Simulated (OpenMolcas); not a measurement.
## Run report: Cu²⁺, multiconfigurational calculation

- system: Cu²⁺, among 8 point charges of −1.5 e at 1.88 Å, cube (Oh), whose field is part of the energies.
- method: state-averaged SS-CASPT2, IPEA shift 0.25, imaginary shift 0.1 hartree, closed shells 3s 3p correlated, active space 9 electrons in the shell 3d, basis ANO-RCC-VTZP, DKH2 scalar Hamiltonian, spin-orbit coupling by RASSI with atomic mean-field integrals (OpenMolcas)

### Summary

- outcome: converged
- energy of the lowest spin-free term: −1659.72985 hartree
- energy of the lowest spin-orbit level: −1659.73362 hartree
- CASPT2 correlation energy: −0.7241 hartree
- largest spread among components of a term: 89.7 cm⁻¹
- lowest reference weight: 0.930
- hardware: 1 thread of Arm Neoverse V1, 24 GiB of memory available, shared host
- wall time: 0.92 s

### Remarks

The components of ²T2, which symmetry makes degenerate, are split by 90 cm⁻¹ in CASPT2. This is an artefact; the levels of such states rest on averages and are uncertain by about as much. Limits: point charges lack covalency, field too small at true ligand charges.

### The input
```
&GATEWAY
Coord
1

Cu 0.0 0.0 0.0
Basis=ANO-RCC-VTZP
Group=XYZ
NoMove
AngMom=0.0 0.0 0.0
AMFI
XField
4 Angstrom 0
1.085419 1.085419 1.085419 -1.500000
1.085419 1.085419 -1.085419 -1.500000
1.085419 -1.085419 1.085419 -1.500000
1.085419 -1.085419 -1.085419 -1.500000
&SEWARD
&RASSCF
FileOrb=start.orb
Symmetry=1
Spin=2
nActEl=9 0 0
Inactive=3 6
Ras2=5 0
CIRoot=5 5 1
SDav=5
CIMx=300
Iter=120 100
PrWF=0.3
OrbListing=Nothing
MaxOrb=0
>>> COPY $Project.JobIph JOB001
&RASSI
NrOfJobIphs=1 5
1 2 3 4 5
IphNames
JOB001
EJob
SpinOrbit
DIPRint=1.0
SOCoupling=1000.0
Subsets=2
Property=9
'ANGMOM' 1 'ANGMOM' 2 'ANGMOM' 3 'MLTPL  1' 1 'MLTPL  1' 2 'MLTPL  1' 3
'AMFI' 1 'AMFI' 2 'AMFI' 3
SOProperty=3
'ANGMOM' 1 'ANGMOM' 2 'ANGMOM' 3
>>> COPY JOB001 $Project.JobIph
&CASPT2
Multistate=5 1 2 3 4 5
NoMult
Frozen=2 3
IPEA=0.25
Imaginary=0.1
MaxIter=60
WThr=0.0 0.3 0.05
PrWF=0.5
NoMix
```

The file start.orb holds starting orbitals from an earlier step. A driver script formed the levels outside the program, from RASSI's spin-orbit matrix and the CASPT2 energies (for multi-state variants, the effective Hamiltonian), averaged over the components of each term or state. The log and the time are those of the CASPT2 step.

Run as:
```bash
OMP_NUM_THREADS=1 MOLCAS_MEM=1689 MOLCAS_PROJECT=a pymolcas a.inp > a.log  # once for each step of the input, in one work folder
```

### The program's output (extracts)
```
--- CASPT2 ---
Orbital specifications:
      -----------------------

      Symmetry species                           1   2
                                                ag  au
      Frozen orbitals                            2   3
      Inactive orbitals                          1   3
      Active orbitals                            5   0
      Secondary orbitals                        22  23
      Deleted orbitals                           0   0
      Number of basis functions                 30  29
Type of calculation                        SS-CASPT2
      Fock operator                              state-specific
      IPEA shift                                 0.25
      Real shift                                 0.00
      Imaginary shift                            0.10
      The input orbitals will be transformed to quasi-canonical
Reference energy:       -1659.0057898331
      E2 (Non-variational):      -0.7239741175
      Shift correction:          -0.0001200193
      E2 (Variational):          -0.7240941368
      Total energy:           -1659.7298839699
      Residual norm:              0.0000007090
      Reference weight:           0.93054
      Contributions to the CASPT2 correlation energy
      Active & Virtual Only:         -0.3547955380
      One Inactive Excited:          -0.2839763670
      Two Inactive Excited:          -0.0852022125
Reference energy:       -1659.0057898331
      E2 (Non-variational):      -0.7241320287
      Shift correction:          -0.0001202750
      E2 (Variational):          -0.7242523038
      Total energy:           -1659.7300421369
      Residual norm:              0.0000006697
      Reference weight:           0.93049
      Contributions to the CASPT2 correlation energy
      Active & Virtual Only:         -0.3548258956
      One Inactive Excited:          -0.2840968059
      Two Inactive Excited:          -0.0852093272
::    CASPT2 Root  1     Total energy:  -1659.72988397
::    CASPT2 Root  2     Total energy:  -1659.73004214
::    CASPT2 Root  3     Total energy:  -1659.72963366
::    CASPT2 Root  4     Total energy:  -1659.71445453
::    CASPT2 Root  5     Total energy:  -1659.71445157
```

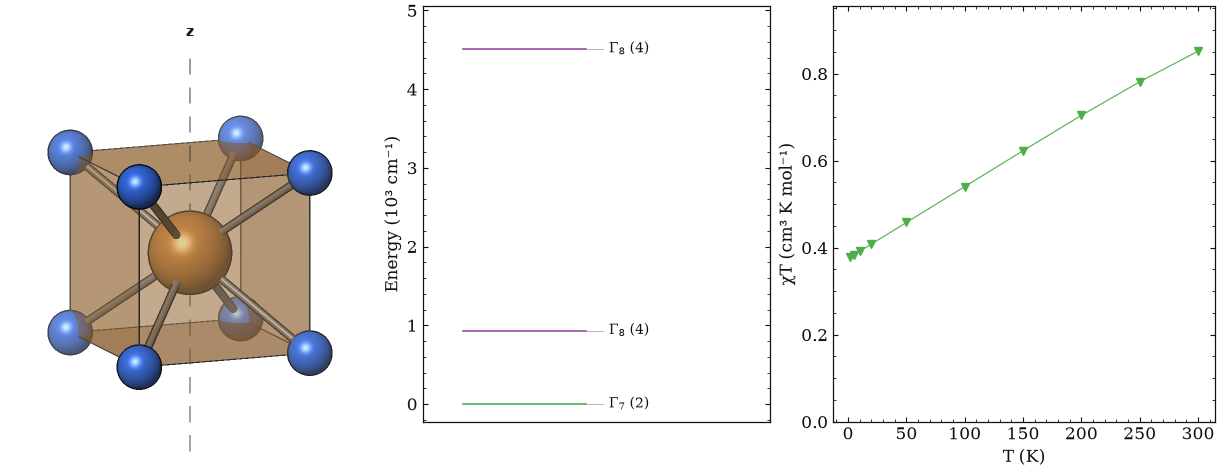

Figure 1. Cu²⁺ (3d⁹) among 8 point charges of −1.5 e at 1.88 Å, arranged as: cube (Oh), with its levels and susceptibility. Labels give the representation in O, Td, D4 or D3 as the site allows (double group for half-integer spin) where it could be assigned and, in brackets, the degeneracy; spin-free states, where drawn, share the zero of the spin-orbit levels. Powder susceptibility by Van Vleck's formula. The ground level is Γ₇, a Kramers doublet, 100 % from states of spin multiplicity 2. Its principal g values are 2.00, 2.00 and 2.00, isotropic. The next level lies at 934 cm⁻¹ (Γ₈). χT is 0.379 cm³ K mol⁻¹ at 2 K and 0.852 at 300 K, an effective moment of 2.61 μB.
